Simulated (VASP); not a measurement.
**VASP on GaSn: levels and jobs varied**

How do the results for GaSn move with the method? The steps: relaxation of the start cell, second relaxation, reference run, total energy, forces and stress (BLYP + D3(BJ) + SOC, cell strained), changed input, relaxing cell and atoms (BLYP + D3(BJ), cell compressed, through ASE), relaxing cell and atoms (SCAN + D4 + SOC, cell strained, through ASE), changed input and optical spectrum (SCAN + rVV10, atoms displaced), changed input. The cell is invented: other elements were put on sites of a known structure type. It may not be a known or stable phase. Left out of this account: 1 further run (self-consistent run: it ended without a result to show).

Calculated with VASP 6.6.1; PBE; plane waves and PAW (Ga_d, Sn_d), in the first sound run; inputs show where later runs differ.

## (1) The starting structure

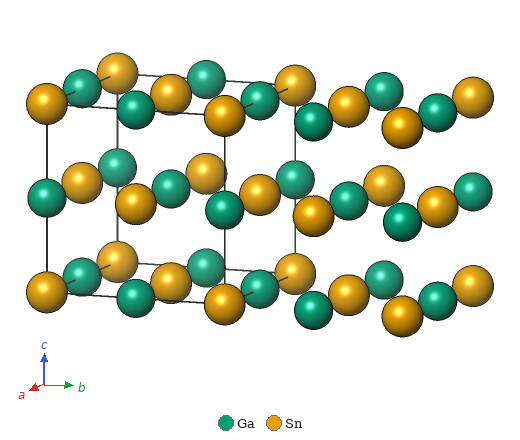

The starting structure, seen slightly off an axis (gallium teal, tin orange). 1×2×1 cells are drawn. This picture shows the conventional cell, with its axes. Some periodic images of atoms are drawn too.

Structure file:

```
Ga Sn
1.0
     0.00000    2.72933    2.72933
     2.72933    0.00000    2.72933
     2.72933    2.72933    0.00000
Ga Sn
1 1
Cartesian
  2.7293 2.7293 2.7293
  0.0000 0.0000 0.0000
```

## (2) Relaxation of the start cell

Properties are meant for the cell that this level of theory prefers, so cell and atoms are relaxed first (ISIF = 3) until forces and stress are small; EDIFFG sets the threshold. PBE, the usual starting point, adds the gradient of the density.

INCAR

```
SYSTEM = GaSn
PREC = Accurate
ENCUT = 400
EDIFF = 1E-06
NELM = 100
ISMEAR = -1
SIGMA = 0.05
LREAL = .FALSE.
ALGO = Normal
GGA = PE
LORBIT = 11
LWAVE = .FALSE.
LCHARG = .FALSE.
IBRION = 2
NSW = 60
ISIF = 3
EDIFFG = -0.01
```

POSCAR

```
GaSn
1.0
    0.0000000000      2.7293289900      2.7293289900
    2.7293289900      0.0000000000      2.7293289900
    2.7293289900      2.7293289900      0.0000000000
Ga Sn
1 1
Direct
    0.5000000000      0.5000000000      0.5000000000
    0.0000000000      0.0000000000      0.0000000000
```

KPOINTS

```
Automatic mesh
0
Gamma
7 7 7
0 0 0
```

PAW data sets: Ga_d and Sn_d (PBE family, release 64).

On the command line:

```bash
> mpirun -np 1 vasp_std
```

What it wrote:

```text
[banner, memory and clock lines left out]
running    1 mpi-ranks, on    1 nodes
 distrk:  each k-point on    1 cores,    1 groups
 distr:  one band on    1 cores,    1 groups

 POSCAR found type information on POSCAR GaSn
 POSCAR found :  2 types and       2 ions
 LDA part: xc-table for (Slater+PW92), standard interpolation
 POSCAR, INCAR and KPOINTS ok, starting setup
 FFT: planning ... GRIDC
 FFT: planning ... GRID_SOFT
 FFT: planning ... GRID
 WAVECAR not read
 entering main loop
       N       E                     dE             d eps       ncg     rms          rms(c)
DAV:   1     0.139585827076E+03    0.13959E+03   -0.12181E+04   688   0.235E+03
DAV:   2     0.411773281231E+01   -0.13547E+03   -0.13414E+03   704   0.381E+02
DAV:   3    -0.608922922242E+01   -0.10207E+02   -0.10083E+02   832   0.110E+02
DAV:   4    -0.629981269116E+01   -0.21058E+00   -0.21046E+00   747   0.169E+01
DAV:   5    -0.630810296932E+01   -0.82903E-02   -0.82898E-02  1039   0.296E+00    0.253E+00
DAV:   6    -0.627532256623E+01    0.32780E-01   -0.71685E-02   819   0.502E+00    0.139E+00
DAV:   7    -0.626827082687E+01    0.70517E-02   -0.25272E-02   906   0.257E+00    0.249E-01
DAV:   8    -0.626783864175E+01    0.43219E-03   -0.18647E-03   712   0.677E-01    0.400E-02
DAV:   9    -0.626786939673E+01   -0.30755E-04   -0.15618E-04   834   0.186E-01    0.210E-02
DAV:  10    -0.626786794167E+01    0.14551E-05   -0.11816E-05   780   0.334E-02    0.445E-03
DAV:  11    -0.626786700022E+01    0.94145E-06   -0.14322E-06   536   0.208E-02
   1 F= -.62678670E+01 E0= -.62617224E+01  d E =-.626787E+01
 curvature:   0.00 expect dE= 0.000E+00 dE for cont linesearch  0.000E+00
 trial: gam= 0.00000 g(F)=  0.963E-60 g(S)=  0.936E+00 ort = 0.000E+00 (trialstep = 0.100E+01)
 search vector abs. value=  0.936E+00
 bond charge predicted
       N       E                     dE             d eps       ncg     rms          rms(c)
DAV:   1    -0.230638953860E+02   -0.16796E+02   -0.40437E+02   683   0.477E+02    0.219E+01
DAV:   2    -0.106088146485E+02    0.12455E+02   -0.20172E+01   777   0.738E+01    0.108E+01
DAV:   3    -0.681141799151E+01    0.37974E+01   -0.12141E+01   821   0.532E+01    0.128E+00
DAV:   4    -0.659773924216E+01    0.21368E+00   -0.73167E-01   731   0.130E+01    0.886E-01
DAV:   5    -0.653948277579E+01    0.58256E-01   -0.38267E-02   943   0.201E+00    0.269E-01
DAV:   6    -0.653607281161E+01    0.34100E-02   -0.20080E-02   775   0.249E+00    0.140E-01
DAV:   7    -0.653470016883E+01    0.13726E-02   -0.73377E-03   705   0.138E+00    0.192E-02
DAV:   8    -0.653470219601E+01   -0.20272E-05   -0.29152E-04   811   0.280E-01    0.181E-02
DAV:   9    -0.653469653189E+01    0.56641E-05   -0.96391E-05   759   0.150E-01    0.645E-03
DAV:  10    -0.653469470584E+01    0.18260E-05   -0.81430E-06   777   0.440E-02    0.183E-03
DAV:  11    -0.653469458778E+01    0.11806E-06   -0.57897E-07   387   0.842E-03
   2 F= -.65346946E+01 E0= -.65299969E+01  d E =-.266828E+00
 trial-energy change:   -0.266828  1 .order   -0.342883   -0.935821    0.250056
 step:   0.7099(harm=  0.7891)  dis= 0.00000  next Energy=    -6.572823 (dE=-0.305E+00)
 bond charge predicted
       N       E                     dE             d eps       ncg     rms          rms(c)
DAV:   1    -0.807288962186E+01   -0.15382E+01   -0.24760E+01   690   0.804E+01    0.701E+00
DAV:   2    -0.684620929146E+01    0.12267E+01   -0.26658E+00   692   0.312E+01    0.297E+00
DAV:   3    -0.659394027228E+01    0.25227E+00   -0.47498E-01   854   0.110E+01    0.671E-01
DAV:   4    -0.657356561103E+01    0.20375E-01   -0.15114E-02   730   0.145E+00    0.281E-01
DAV:   5    -0.656904995882E+01    0.45157E-02   -0.38773E-03   736   0.844E-01    0.562E-02
DAV:   6    -0.656901527234E+01    0.34686E-04   -0.19342E-04   913   0.160E-01    0.161E-02
DAV:   7    -0.656900968008E+01    0.55923E-05   -0.14585E-05   772   0.424E-02    0.626E-03
DAV:   8    -0.656900993113E+01   -0.25105E-06   -0.19124E-06   565   0.131E-02
   3 F= -.65690099E+01 E0= -.65645178E+01  d E =-.301143E+00
 curvature:  -0.34 expect dE=-0.318E-05 dE for cont linesearch -0.318E-05
 trial: gam=-0.00316 g(F)=  0.772E-59 g(S)=  0.940E-05 ort = 0.297E-02 (trialstep = 0.942E+00)
 search vector abs. value=  0.194E-09
 reached required accuracy - stopping structural energy minimisation
```

Wall time 93 s (1 MPI rank of AMD EPYC 7R43, shared host); peak memory 0.12 GiB.

Lines that name or quote the potential files are left out of all logs, and their timing lines are given in words.

OUTCAR, selected parts (step 2):

```text
ion  position               nearest neighbor table
   1  0.500  0.500  0.500-   2 2.73   2 2.73   2 2.73   2 2.73   2 2.73   2 2.73
   2  0.000  0.000  0.000-   1 2.73   1 2.73   1 2.73   1 2.73   1 2.73   1 2.73

  LATTYP: Found a face centered cubic cell.
 ALAT       =     5.4586579800

 Subroutine GETGRP returns: Found 48 space group operations
 (whereof 48 operations were pure point group operations)

The static configuration has the point symmetry O_h .

 Found     20 irreducible k-points:

   k-points           NKPTS =     20   k-points in BZ     NKDIM =     20   number of bands    NBANDS=     17

   dimension x,y,z NGX =    28 NGY =   28 NGZ =   28
   dimension x,y,z NGXF=    56 NGYF=   56 NGZF=   56

   ENCUT  =  400.0 eV  29.40 Ry    5.42 a.u.   6.29  6.29  6.29*2*pi/ulx,y,z

   NELECT =      27.0000    total number of electrons

 k-points in reciprocal lattice and weights: Automatic mesh
   0.00000000  0.00000000  0.00000000       0.003
   0.14285714  0.00000000  0.00000000       0.023
   0.28571429  0.00000000  0.00000000       0.023
   0.42857143  0.00000000  0.00000000       0.023
   0.14285714  0.14285714  0.00000000       0.017
   0.28571429  0.14285714  0.00000000       0.070
   0.42857143  0.14285714  0.00000000       0.070
  -0.42857143  0.14285714  0.00000000       0.070
  -0.28571429  0.14285714  0.00000000       0.070
[...]
-0.42857143  0.42857143  0.14285714       0.070
  -0.28571429  0.42857143  0.14285714       0.070

 average (electrostatic) potential at core
       1 -64.1238       2-100.7303

 E-fermi :   6.2850

 k-point     1 :       0.0000    0.0000    0.0000
  band No.  band energies     occupation
    ...
      7      -8.5396      2.00000
      8      -8.5301      2.00000
      9      -8.5301      2.00000
     10      -8.5301      2.00000
     11      -4.4486      2.00000
     12       7.4958      0.00000
     13       7.4958      0.00000
     14       7.4958      0.00000
     15       7.5517      0.00000
     16      13.1122      0.00000
    ...

 k-point     2 :       0.1429    0.0000    0.0000
  band No.  band energies     occupation
    ...
      8      -8.5311      2.00000
      9      -8.5285      2.00000
     10      -8.5285      2.00000
     11      -4.1747      2.00000
     12       4.9366      2.00000
     13       7.4913      0.00000
     14       7.4913      0.00000
     15       9.2201      0.00000
     16      11.9404      0.00000
     17      11.9404      0.00000

 k-point     3 :       0.2857    0.0000    0.0000
  band No.  band energies     occupation
    ...
      8      -8.5334      2.00000
      9      -8.5242      2.00000
     10      -8.5242      2.00000
     11      -3.3555      2.00000
     12       2.2941      2.00000
     13       7.6001      0.00000
     14       7.6001      0.00000
     15       9.5140      0.00000
     16      10.2799      0.00000
     17      10.2799      0.00000

  Total        0.0113971      0.0113971      0.0113971     -0.0000000     -0.0000000     -0.0000000
  in kB        0.3753634      0.3753634      0.3753634     -0.0000000     -0.0000000     -0.0000000
  external PRESSURE =       0.3753634 kB  Pullay stress =       0.0000000 kB

  energy-cutoff  :      400.00
  volume of cell :       48.65
      direct lattice vectors                 reciprocal lattice vectors
     0.000000000  2.897396204  2.897396204    -0.172568736  0.172568736  0.172568736
     2.897396204 -0.000000000  2.897396204     0.172568736 -0.172568736  0.172568736
     2.897396204  2.897396204  0.000000000     0.172568736  0.172568736 -0.172568736

 POSITION                                       TOTAL-FORCE (eV/Angst)
 -----------------------------------------------------------------------------------
      2.89740      2.89740      2.89740         0.000000     -0.000000      0.000000
      0.00000      0.00000      0.00000        -0.000000      0.000000     -0.000000
 -----------------------------------------------------------------------------------
    total drift:                                0.000000      0.000000      0.000000

  FREE ENERGIE OF THE ION-ELECTRON SYSTEM (eV)
  ---------------------------------------------------
  free  energy   TOTEN  =        -6.5690099311 eV

  energy  without entropy=       -6.5600255855  energy(sigma->0) =       -6.56451776

 reached required accuracy - stopping structural energy minimisation

 total charge
# of ion       s       p       d       tot
------------------------------------------
    1        1.004   0.612   9.941  11.557
    2        1.237   0.999   9.973  12.209
--------------------------------------------------
tot          2.241   1.612  19.914  23.767

[... 3 further parts left out ...]
```

CONTCAR:

```
GaSn
   1.00000000000000
     0.0000000000000000    2.8973962044065442    2.8973962044065438
     2.8973962044065438   -0.0000000000000000    2.8973962044065438
     2.8973962044065438    2.8973962044065442    0.0000000000000000
  Ga              Sn
     1     1
Direct
     0.5000000000000000    0.5000000000000000    0.5000000000000000
     0.0000000000000000    0.0000000000000000    0.0000000000000000
```

This run has no spin polarisation. Its electron count is odd, so without a moment it is a metal by construction. The k-mesh is coarse for a metal. After so large a change of volume the plane waves of the start cell no longer fit, so the final stress carries a basis-set error. The run keeps the 48 symmetry operations of its start, so it cannot find a distortion of lower symmetry.

The steps of the relaxation:

```csv
step,energy less that of the first step (eV),largest force (eV/Å),pressure (GPa),volume (Å³)
1,0.0000,0.0000,14.17,40.66
2,-0.2668,0.0000,-2.95,52.19
3,-0.3011,0.0000,0.04,48.65
```

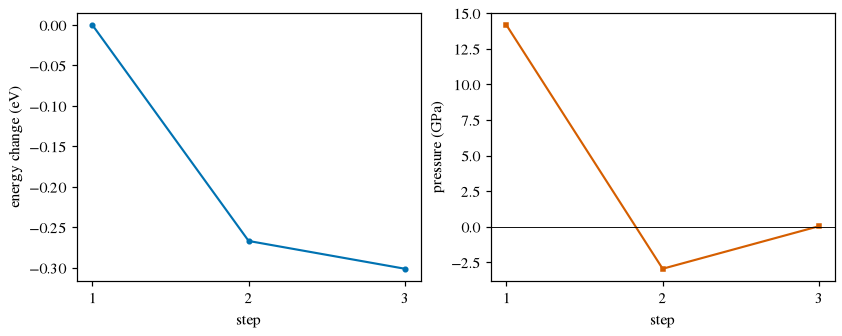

Energy and pressure along the relaxation.

| conventional cell, symmetrised | before | after | change |
| --- | --- | --- | --- |
| a (Å) | 5.459 | 5.795 | +6.2 % |
| b (Å) | 5.459 | 5.795 | +6.2 % |
| c (Å) | 5.459 | 5.795 | +6.2 % |
| volume (Å³/atom) | 20.33 | 24.32 | +19.6 % |

Final coordinates:

```xyz
2
Lattice="0.0000 2.8974 2.8974 2.8974 0.0000 2.8974 2.8974 2.8974 0.0000" Properties=species:S:1:pos:R:3 pbc="T T T"
Ga    2.8974    2.8974    2.8974
Sn    0.0000    0.0000    0.0000
```

This step gave:

* electrons: 27
* bands: 17
* irreducible k-points: 20
* symmetry operations: 48
* free energy (TOTEN): -6.569 eV
* energy at zero smearing: -6.565 eV
* Fermi energy: 6.285 eV
* pressure: 0.03754 GPa
* metallic: yes
* SCF cycles over all ionic steps: 30

It ends with forces that vanish by symmetry and a pressure of 0.04 GPa.

## (3) Second relaxation

A relaxation keeps the plane waves of the cell it began with, so it is repeated from the new cell, on a basis made for it.

INCAR is that of step 2.

POSCAR

```
GaSn
1.0
    0.0000000000      2.8973962044      2.8973962044
    2.8973962044      0.0000000000      2.8973962044
    2.8973962044      2.8973962044      0.0000000000
Ga Sn
1 1
Direct
    0.5000000000      0.5000000000      0.5000000000
    0.0000000000      0.0000000000      0.0000000000
```

KPOINTS is that of step 2.

On the command line:

```bash
> mpirun -np 1 vasp_std
```

What it wrote:

```text
[... set-up lines as in an earlier step ...]
 entering main loop
       N       E                     dE             d eps       ncg     rms          rms(c)
DAV:   1     0.139508191173E+03    0.13951E+03   -0.12173E+04   680   0.224E+03
DAV:   2     0.411360696450E+01   -0.13539E+03   -0.13408E+03   704   0.368E+02
DAV:   3    -0.635549746234E+01   -0.10469E+02   -0.10363E+02   834   0.110E+02
DAV:   4    -0.660109897295E+01   -0.24560E+00   -0.24551E+00   787   0.177E+01
DAV:   5    -0.661052395728E+01   -0.94250E-02   -0.94245E-02  1015   0.308E+00    0.186E+00
DAV:   6    -0.658843216767E+01    0.22092E-01   -0.58844E-02   833   0.409E+00    0.102E+00
DAV:   7    -0.658585844338E+01    0.25737E-02   -0.21648E-02   911   0.213E+00    0.207E-01
DAV:   8    -0.658583688693E+01    0.21556E-04   -0.16226E-03   729   0.593E-01    0.338E-02
DAV:   9    -0.658586754119E+01   -0.30654E-04   -0.12196E-04   885   0.155E-01    0.165E-02
DAV:  10    -0.658586982270E+01   -0.22815E-05   -0.10409E-05   724   0.287E-02    0.236E-03
DAV:  11    -0.658586895590E+01    0.86680E-06   -0.99460E-07   558   0.167E-02
   1 F= -.65858690E+01 E0= -.65813762E+01  d E =-.658587E+01
 curvature:   0.00 expect dE= 0.000E+00 dE for cont linesearch  0.000E+00
 trial: gam= 0.00000 g(F)=  0.790E-60 g(S)=  0.264E-03 ort = 0.000E+00 (trialstep = 0.100E+01)
 search vector abs. value=  0.264E-03
 bond charge predicted
       N       E                     dE             d eps       ncg     rms          rms(c)
DAV:   1    -0.659160902324E+01   -0.57392E-02   -0.10116E-01   691   0.565E+00    0.419E-01
DAV:   2    -0.658714399446E+01    0.44650E-02   -0.83334E-03   726   0.165E+00    0.188E-01
DAV:   3    -0.658609585616E+01    0.10481E-02   -0.23581E-03   855   0.806E-01    0.321E-02
DAV:   4    -0.658601947490E+01    0.76381E-04   -0.81561E-05   783   0.129E-01    0.155E-02
DAV:   5    -0.658600020546E+01    0.19269E-04   -0.10346E-05   797   0.422E-02    0.334E-03
DAV:   6    -0.658599931334E+01    0.89212E-06   -0.12899E-06   422   0.205E-02
   2 F= -.65859993E+01 E0= -.65814967E+01  d E =-.130357E-03
 trial-energy change:   -0.000130  1 .order   -0.000165   -0.000264   -0.000066
 step:   1.3307(harm=  1.3307)  dis= 0.00000  next Energy=    -6.586045 (dE=-0.176E-03)
 reached required accuracy - stopping structural energy minimisation
```

Wall time 52 s (1 MPI rank); peak memory 0.12 GiB.

OUTCAR, selected parts (step 3):

```text
  LATTYP: Found a face centered cubic cell.
 ALAT       =     5.7947924088

The static configuration has the point symmetry O_h .

 Found     20 irreducible k-points:

   ENCUT  =  400.0 eV  29.40 Ry    5.42 a.u.   6.68  6.68  6.68*2*pi/ulx,y,z

   NELECT =      27.0000    total number of electrons

 E-fermi :   6.2420

 k-point     1 :       0.0000    0.0000    0.0000
  band No.  band energies     occupation
    ...
      7      -8.5894      2.00000
      8      -8.5799      2.00000
      9      -8.5799      2.00000
     10      -8.5799      2.00000
     11      -4.4634      2.00000
     12       7.4471      0.00000
     13       7.4471      0.00000
     14       7.4471      0.00000
     15       7.4647      0.00000
     16      13.0584      0.00000
    ...

 k-point     2 :       0.1429    0.0000    0.0000
  band No.  band energies     occupation
    ...
      8      -8.5806      2.00000
      9      -8.5783      2.00000
     10      -8.5783      2.00000
     11      -4.1906      2.00000
     12       4.8828      2.00000
     13       7.4428      0.00000
     14       7.4428      0.00000
     15       9.1456      0.00000
     16      11.8791      0.00000
     17      11.8791      0.00000

  Total        0.0150140      0.0150140      0.0150140      0.0000000      0.0000000      0.0000000
  in kB        0.4923314      0.4923314      0.4923314      0.0000000      0.0000000      0.0000000
  external PRESSURE =       0.4923314 kB  Pullay stress =       0.0000000 kB

  energy-cutoff  :      400.00
  volume of cell :       48.86
      direct lattice vectors                 reciprocal lattice vectors
     0.000000000  2.901618072  2.901618072    -0.172317647  0.172317647  0.172317647
     2.901618072  0.000000000  2.901618072     0.172317647 -0.172317647  0.172317647
     2.901618072  2.901618072 -0.000000000     0.172317647  0.172317647 -0.172317647

 POSITION                                       TOTAL-FORCE (eV/Angst)
 -----------------------------------------------------------------------------------
      2.90162      2.90162      2.90162         0.000000     -0.000000      0.000000
      2.90162      2.90162     -0.00000        -0.000000      0.000000     -0.000000
 -----------------------------------------------------------------------------------
    total drift:                                0.000000      0.000000      0.000000

  FREE ENERGIE OF THE ION-ELECTRON SYSTEM (eV)
  ---------------------------------------------------
  free  energy   TOTEN  =        -6.5859993133 eV

  energy  without entropy=       -6.5769941020  energy(sigma->0) =       -6.58149671

 total charge
# of ion       s       p       d       tot
------------------------------------------
    1        1.004   0.609   9.942  11.555
    2        1.237   0.996   9.973  12.206
--------------------------------------------------
tot          2.241   1.605  19.915  23.762

[... 5 parts as in an earlier step ...]

[... 6 further parts left out ...]
```

CONTCAR:

```
GaSn
   1.00000000000000
     0.0000000000000000    2.9016180720000646    2.9016180720000646
     2.9016180720000646    0.0000000000000000    2.9016180720000646
     2.9016180720000646    2.9016180720000646   -0.0000000000000000
  Ga              Sn
     1     1
Direct
     0.5000000000000000    0.5000000000000000    0.5000000000000000
     0.0000000000000000    0.0000000000000000    1.0000000000000000
```

Relaxation path:

```
step  energy less that of the first step (eV)  largest force (eV/Å)  pressure (GPa)  volume (Å³)
   1                                   0.0000                0.0000            0.20        48.65
   2                                  -0.0001                0.0000            0.05        48.86
```

| conventional cell, symmetrised | before | after | change |
| --- | --- | --- | --- |
| a (Å) | 5.795 | 5.803 | +0.1 % |
| b (Å) | 5.795 | 5.803 | +0.1 % |
| c (Å) | 5.795 | 5.803 | +0.1 % |
| volume (Å³/atom) | 24.32 | 24.43 | +0.4 % |

The relaxed structure:

```xyz
2
Lattice="0.0000 2.9016 2.9016 2.9016 0.0000 2.9016 2.9016 2.9016 0.0000" Properties=species:S:1:pos:R:3 pbc="T T T"
Ga    2.9016    2.9016    2.9016
Sn    0.0000    0.0000    0.0000
```

This step gave:

| Item | Value |
| --- | --- |
| free energy (TOTEN) | -6.586 eV |
| energy at zero smearing | -6.581 eV |
| Fermi energy | 6.242 eV |
| pressure | 0.04923 GPa |
| SCF cycles over all ionic steps | 17 |

It ends with forces that vanish by symmetry and a pressure of 0.05 GPa.

[end of part 1 of 3]

[Lines on the potential files, build, host, timing and source positions are cut from VASP's logs without a mark.]

[Logs are printed without paths, hosts, clocks, repeated set-up lines and the standing remarks that a program may print on its own settings, such as how far it seeks lower states.]

[Hosts, paths, dates, database ids (printed as entryN), source tags and the programs' standing remarks are cut or masked in the printed files.]

[A measured line is paired with the nearest computed mode of its activity, which favours agreement.]

[In band tables of VASP the shares of atoms and orbitals are scaled to a sum of 1 inside the atoms' spheres.]
